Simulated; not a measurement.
# C₂H₅FSi: a spread of methods and bases, part 2 of 2

Gaussian basis; the settings change from run to run. Earlier steps stand in the parts before.

## 7. revPBE/cc-pVDZ

This run has unrestricted orbitals, D4 dispersion.

File in.yaml:

```yaml
crystal:
  periodic: [false, false, false]
  atoms:
    - {symbol: F, position_ang: [-1.489593, 0.960019, 0.999296]}
    - {symbol: C, position_ang: [-0.766728, 0.511095, -0.076843]}
    - {symbol: C, position_ang: [0.747097, 0.596010, 0.052327]}
    - {symbol: Si, position_ang: [0.095843, -1.140534, -0.093284]}
    - {symbol: H, position_ang: [-1.178406, 0.901374, -1.005045]}
    - {symbol: H, position_ang: [1.083522, 0.850051, 1.054733]}
    - {symbol: H, position_ang: [1.292483, 1.120432, -0.725192]}
    - {symbol: H, position_ang: [0.195817, -1.892361, -1.362099]}
    - {symbol: H, position_ang: [0.108466, -1.952387, 1.139006]}
basis:
  gaussian: {orbitals: cc-pVDZ}
magnetization: {spin_polarized: true, initial_magnetization: 0}
hamiltonian: {xc: {name: revPBE}, dispersion: d4}
```

Started as:

```sh
$ dft run in.yaml --threads 2 --pin off --events-out ev --progress --plain --max-ram 4352MiB
```

Log:

```text
Functional definition: revPBE
  name "revPBE"
  cite "Zhang & Yang, Phys. Rev. Lett. 80, 890 (1998) doi:10.1103/PhysRevLett.80.890"
  cite "Perdew, Burke & Ernzerhof, Phys. Rev. Lett. 77, 3865 (1996) doi:10.1103/PhysRevLett.77.3865"
  parameter kappa = 1.245
  parameter beta = 0.06672455060314922
  exchange = pbe_x(kappa = kappa, mu = beta*pi^2/3)
  correlation = pbe_c(beta = beta)
1024 factors; their error is unknown
mean field evaluation 1: about -12737.4081 eV, gradient 3.9e1 eV
mean field evaluation 2: about -12716.6697 eV, gradient 6.7e1 eV
mean field evaluation 4: about -12745.1118 eV, gradient 4.9e0 eV
mean field evaluation 8: about -12745.2260 eV, gradient 2.6e-1 eV
mean field evaluation 16: about -12745.1916 eV, gradient 2.8e-4 eV
mean field -12745.19158915 eV, -468.3771519000 hartree, gradient 2.4e-5 eV, S^2 0.000000; 0 other end points of the search recorded, 0 dependent functions left out
reference -12745.19162713 eV, -468.3771532960 hartree; 20, 20 occupied and 65, 65 virtual orbitals, 1024 factors
Total energy: -12745.70218699 eV, -468.3959160246 hartree
```

Run time: 1.9 s. Hardware: 2 threads of Arm Neoverse V1, shared host; peak memory 0.38 GiB.

⟨S²⟩ 0.000.

## 8. B97/aug-cc-pVTZ

This run has atoms shaken by 0.08 Å, density fitting with cc-pVTZ-jkfit.

File in.yaml:

```yaml
crystal:
  periodic: [false, false, false]
  atoms:
    - {symbol: F, position_ang: [-1.512254, 1.001028, 0.990132]}
    - {symbol: C, position_ang: [-0.825791, 0.377553, -0.162217]}
    - {symbol: C, position_ang: [0.730944, 0.729031, -0.048232]}
    - {symbol: Si, position_ang: [0.167345, -1.156563, -0.030177]}
    - {symbol: H, position_ang: [-1.150278, 0.907066, -1.037406]}
    - {symbol: H, position_ang: [1.121707, 0.908053, 1.101180]}
    - {symbol: H, position_ang: [1.385574, 1.053795, -0.716586]}
    - {symbol: H, position_ang: [0.126600, -1.869822, -1.402185]}
    - {symbol: H, position_ang: [0.138859, -2.030140, 1.132362]}
basis:
  gaussian: {orbitals: aug-cc-pVTZ, fitting: {mean_field: cc-pVTZ-jkfit}}
hamiltonian: {xc: {name: B97}}
```

Same command.

Log:

```text
Functional definition: B97
  name "B97"
  cite "Becke, J. Chem. Phys. 107, 8554 (1997) doi:10.1063/1.475007"
  parameter cx = 0.1943
  parameter cx0 = 0.8094
  parameter cx1 = 0.5073
  parameter cx2 = 0.7481
  parameter css0 = 0.1737
  parameter css1 = 2.3487
  parameter css2 = -2.4868
  parameter cos0 = 0.9454
  parameter cos1 = 0.7471
  parameter cos2 = -4.5961
  exchange = spin_sum(e_x_unif_s*poly(b97_u_x, cx0, cx1, cx2)) + cx*exact_x
  correlation = spin_sum(e_c_pw_same_spin*poly(b97_u_same, css0, css1, css2))
      + integral(e_c_pw_opposite_spin*poly(b97_u_opposite, cos0, cos1, cos2))
508 factors; integrals over basis functions are off by at most 8.4e-1 eV
mean field evaluation 1: about -12738.2246 eV, gradient 6.0e1 eV
mean field evaluation 2: about -12721.8147 eV, gradient 9.0e1 eV
mean field evaluation 4: about -12746.7766 eV, gradient 5.4e0 eV
mean field evaluation 8: about -12746.8274 eV, gradient 1.1e-1 eV
mean field evaluation 16: about -12746.8274 eV, gradient 2.9e-5 eV
mean field -12746.82742453 eV, -468.4372677416 hartree, gradient 2.9e-5 eV, S^2 0.000000; 0 other end points of the search recorded, 0 dependent functions left out
reference -12746.82746545 eV, -468.4372692452 hartree; 20, 20 occupied and 283, 283 virtual orbitals, 508 factors
Total energy: -12746.82746545 eV, -468.4372692452 hartree
```

It took 10 s on 2 threads of Arm Neoverse V1, shared host; peak memory 0.51 GiB.

## 9. r2SCAN50/x2c-TZVPPall

This run has D4 dispersion, relativity set to none.

File in.yaml:

```yaml
crystal:
  periodic: [false, false, false]
  atoms:
    - {symbol: F, position_ang: [-1.489593, 0.960019, 0.999296]}
    - {symbol: C, position_ang: [-0.766728, 0.511095, -0.076843]}
    - {symbol: C, position_ang: [0.747097, 0.596010, 0.052327]}
    - {symbol: Si, position_ang: [0.095843, -1.140534, -0.093284]}
    - {symbol: H, position_ang: [-1.178406, 0.901374, -1.005045]}
    - {symbol: H, position_ang: [1.083522, 0.850051, 1.054733]}
    - {symbol: H, position_ang: [1.292483, 1.120432, -0.725192]}
    - {symbol: H, position_ang: [0.195817, -1.892361, -1.362099]}
    - {symbol: H, position_ang: [0.108466, -1.952387, 1.139006]}
basis:
  gaussian: {orbitals: x2c-TZVPPall}
hamiltonian: {xc: {name: r2SCAN50}, dispersion: d4, pseudopotentials: {relativity: none}}
output: {forces: true}
```

Same command.

Log:

```text
Functional definition: r2SCAN50
  name "r2SCAN50"
  cite "Bursch, Neugebauer, Ehlert & Grimme, J. Chem. Phys. 156, 134105 (2022) doi:10.1063/5.0086040"
  cite "Furness, Kaplan, Ning, Perdew & Sun, J. Phys. Chem. Lett. 11, 8208 (2020) doi:10.1021/acs.jpclett.0c02405"
  cite "Furness, Kaplan, Ning, Perdew & Sun, J. Phys. Chem. Lett. 11, 9248 (2020) doi:10.1021/acs.jpclett.0c03077"
  parent r2scan
  parameter a = 0.5
  parameter k0 = 0.174
  parameter k1 = 0.065
  parameter a1 = 4.9479
  exchange = (1 - a)*r2scan_x(k0 = k0, k1 = k1, a1 = a1) + a*exact_x
  correlation = r2scan_c
1233 factors; their error is unknown
mean field evaluation 1: about -12739.6177 eV, gradient 4.2e1 eV
mean field evaluation 2: about -12739.7750 eV, gradient 4.0e1 eV
mean field evaluation 4: about -12743.6424 eV, gradient 1.6e0 eV
mean field evaluation 8: about -12743.7086 eV, gradient 5.2e-2 eV
mean field -12743.70859032 eV, -468.3226526985 hartree, gradient 8.2e-5 eV, S^2 0.000000; 0 other end points of the search recorded, 0 dependent functions left out
the calculation of the forces begins
reference -12743.70859682 eV, -468.3226529371 hartree; 20, 20 occupied and 185, 185 virtual orbitals, 1233 factors
WARN: the results are in doubt because the basis set is contracted for relativity, which is off
Total energy: -12743.75540961 eV, -468.3243732753 hartree
Atom 0 at    -1.489593     0.960019     0.999296 Å, force     0.388024    -0.211512    -0.511895 eV/Å
Atom 1 at    -0.766728     0.511095    -0.076843 Å, force    -0.139036     0.017901     0.134832 eV/Å
Atom 2 at     0.747097     0.596010     0.052327 Å, force    -0.011104    -0.023497     0.041695 eV/Å
Atom 3 at     0.095843    -1.140534    -0.093284 Å, force    -0.025178     0.295495     0.051171 eV/Å
Atom 4 at    -1.178406     0.901374    -1.005045 Å, force     0.140826    -0.103899     0.343107 eV/Å
Atom 5 at     1.083522     0.850051     1.054733 Å, force    -0.126621    -0.072717    -0.306677 eV/Å
Atom 6 at     1.292483     1.120432    -0.725192 Å, force    -0.192517    -0.156034     0.244958 eV/Å
Atom 7 at     0.195817    -1.892361    -1.362099 Å, force    -0.027330     0.125856     0.210856 eV/Å
Atom 8 at     0.108466    -1.952387     1.139006 Å, force    -0.007062     0.128406    -0.208046 eV/Å
Dipole moment:     0.256989    -0.171639    -0.260372 e Å
In doubt: the basis set is contracted for relativity, which is off
```

Wall time 7 s (2 threads of Arm Neoverse V1, shared host); peak memory 0.49 GiB.

Largest force 0.676 eV/Å, dipole 1.94 D. The log holds a warning on this run.

## 10. HF/def2-SVPD

Set apart from the defaults: charge -1, multiplicity 2, restricted open-shell orbitals.

Changes to in.yaml since step 9:

```diff
@@ -13,4 +13,6 @@
 basis:
-  gaussian: {orbitals: x2c-TZVPPall}
-hamiltonian: {xc: {name: r2SCAN50}, dispersion: d4, pseudopotentials: {relativity: none}}
+  gaussian: {orbitals: def2-SVPD}
+total_charge: -1
+magnetization: {spin_polarized: false, initial_magnetization: 1}
+hamiltonian: {xc: {name: HF}}
 output: {forces: true}
```

Same command.

Log:

```text
Functional definition: HF
  name "HF"
  cite "Fock, Z. Phys. 61, 126 (1930) doi:10.1007/BF01340294"
  parent pbe
  exchange = exact_x
  correlation = 0
1250 factors; integrals over basis functions are off by at most 9.9e-4 eV
mean field evaluation 1: about -12695.1273 eV, gradient 2.9e1 eV
mean field evaluation 2: about -12695.1693 eV, gradient 2.9e1 eV
mean field evaluation 4: about -12697.9481 eV, gradient 3.0e0 eV
mean field evaluation 8: about -12698.0359 eV, gradient 3.9e-1 eV
mean field evaluation 16: about -12698.0826 eV, gradient 5.9e-3 eV
mean field evaluation 32: about -12698.0826 eV, gradient 1.7e-5 eV
mean field evaluation 64: about -12697.4517 eV, gradient 9.1e0 eV
mean field evaluation 96: about -12697.9840 eV, gradient 6.5e-2 eV
mean field evaluation 128: about -12697.3668 eV, gradient 4.3e0 eV
mean field evaluation 160: about -12698.0769 eV, gradient 5.3e-1 eV
mean field evaluation 192: about -12698.0451 eV, gradient 6.7e-1 eV
mean field evaluation 224: about -12697.3830 eV, gradient 2.0e0 eV
a density is far from that of the atoms, so the factors are made again for it
1268 factors; integrals over basis functions are off by at most 9.6e-4 eV
mean field -12698.08259385 eV, -466.6459282546 hartree, gradient 1.2e-5 eV, S^2 0.750000; 0 other end points of the search recorded, 0 dependent functions left out
the calculation of the forces begins
reference -12698.08259385 eV, -466.6459282546 hartree; 21, 20 occupied and 106, 107 virtual orbitals, 1268 factors
Total energy: -12698.08259385 eV, -466.6459282546 hartree
Atom 0 at    -1.489593     0.960019     0.999296 Å, force    -0.323211     0.460200     0.258599 eV/Å
Atom 1 at    -0.766728     0.511095    -0.076843 Å, force    -0.552087    -0.080730    -0.347210 eV/Å
Atom 2 at     0.747097     0.596010     0.052327 Å, force    -0.066282     0.099945     0.066039 eV/Å
Atom 3 at     0.095843    -1.140534    -0.093284 Å, force     1.603720    -1.087851    -0.018724 eV/Å
Atom 4 at    -1.178406     0.901374    -1.005045 Å, force    -0.059252     0.240905     0.120203 eV/Å
Atom 5 at     1.083522     0.850051     1.054733 Å, force     0.057597    -0.043701    -0.024372 eV/Å
Atom 6 at     1.292483     1.120432    -0.725192 Å, force     0.112056     0.057960    -0.047006 eV/Å
Atom 7 at     0.195817    -1.892361    -1.362099 Å, force    -0.397042     0.180030     0.224366 eV/Å
Atom 8 at     0.108466    -1.952387     1.139006 Å, force    -0.375500     0.173241    -0.231895 eV/Å
Dipole moment:    -1.252157     0.981670    -0.022835 e Å
```

Wall time 12 s (2 threads of Arm Neoverse V1, shared host); peak memory 0.38 GiB.

Largest force 1.938 eV/Å.

## 11. All runs side by side

```csv
level,charge,multiplicity,geometry,functions,energy (eV),time
B97/STO-3G,0,3,relaxed,29,-12597.914,2.7 s
B3LYP/6-31G*,0,1,scaled,74,-12763.675,1.2 s
PBE/def2-TZVPD,0,1,shaken,202,-12739.667,16 s
BLYP/def2-mTZVP,0,1,relaxed,94,-12748.633,3.3 s
PBE-QIDH/ANO-RCC-VTZP,0,1,relaxed,194,-12759.088,31 s
revPBE/cc-pVDZ,0,1,relaxed,85,-12745.702,1.9 s
B97/aug-cc-pVTZ,0,1,shaken,303,-12746.827,10 s
r2SCAN50/x2c-TZVPPall,0,1,relaxed,205,-12743.755,7 s
HF/def2-SVPD,-1,2,relaxed,127,-12698.083,12 s
```

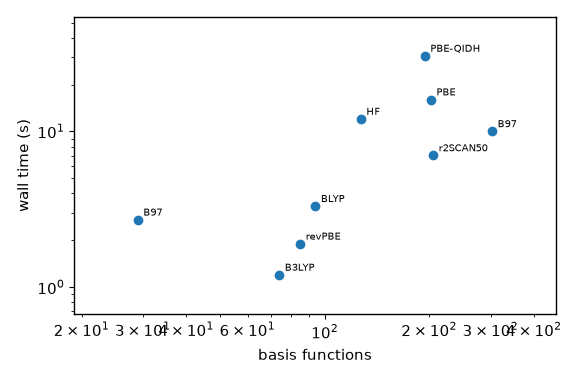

Wall time against the number of basis functions (shared host).

## 12. What came out

This closing draws on all 2 parts.

```
                                         quantity                        value
                                             runs                            9
                                         quickest          B3LYP/6-31G*, 1.2 s
                                          slowest  PBE-QIDH/ANO-RCC-VTZP, 31 s
spread of total energies, same state and geometry                      15.3 eV
```

What this shows: PBE-QIDH/ANO-RCC-VTZP took 25 times as long as B3LYP/6-31G*. The jobs differ in tasks and options as well as level. The totals spread over 15 eV; they can't be compared across methods or bases. Some of these runs are scalar-relativistic and others not, which shifts the totals of all-electron atoms past neon by eV; core potentials, where a basis has them, take the core out of the total altogether. At the PBE0-D4/def2-TZVP geometry and in the same state, runs without warnings or point charges leave forces up to 0.23 eV/Å (PBE-QIDH/ANO-RCC-VTZP), against 9.0 eV/Å where the atoms were moved.
